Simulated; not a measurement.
# Se: a phonon dispersion with imaginary modes

Se (space group Fd3̄m, No. 227); a = 6.222 Å. The phonons were computed with PBEsol by linear response on a 4 × 4 × 4 mesh of wavevectors (a plane-wave cutoff of 420 eV and 12 × 12 × 12 k-points), at the computed lattice constants.

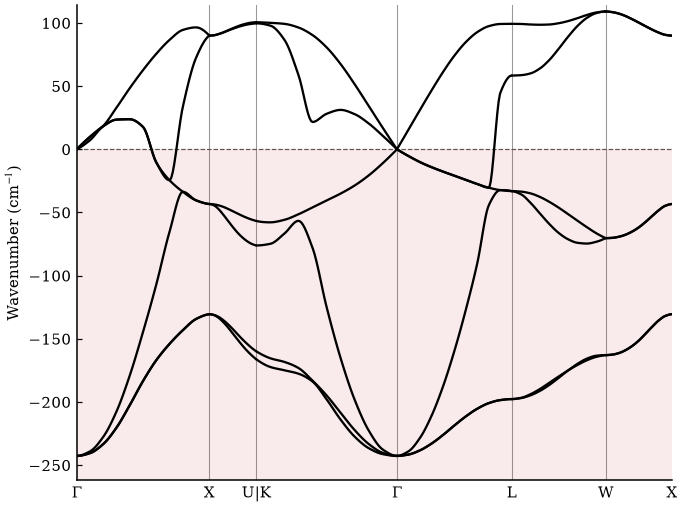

Imaginary frequencies are drawn below zero, as usual. Five branches dip below zero; the softest mode has 243i cm⁻¹, at Γ. In the harmonic approximation the energy therefore falls when the atoms are displaced along that mode, so this structure of Se isn't a minimum of the energy with PBEsol. Interpolated over the whole Brillouin zone, roughly 68 % of the modes are imaginary. Vibrations at finite temperature, which this calculation leaves out, can still hold such a structure together.

This is not the usual form of Se, which has the space group P3₁21.

The run (DFPT phonons, PBEsol, Se, 2 atoms, k-mesh 12×12×12, cutoff 420 eV, q-mesh 4×4×4) took 3.2 min on 4 threads of Intel Xeon Platinum 8488C (Sapphire Rapids), shared host.
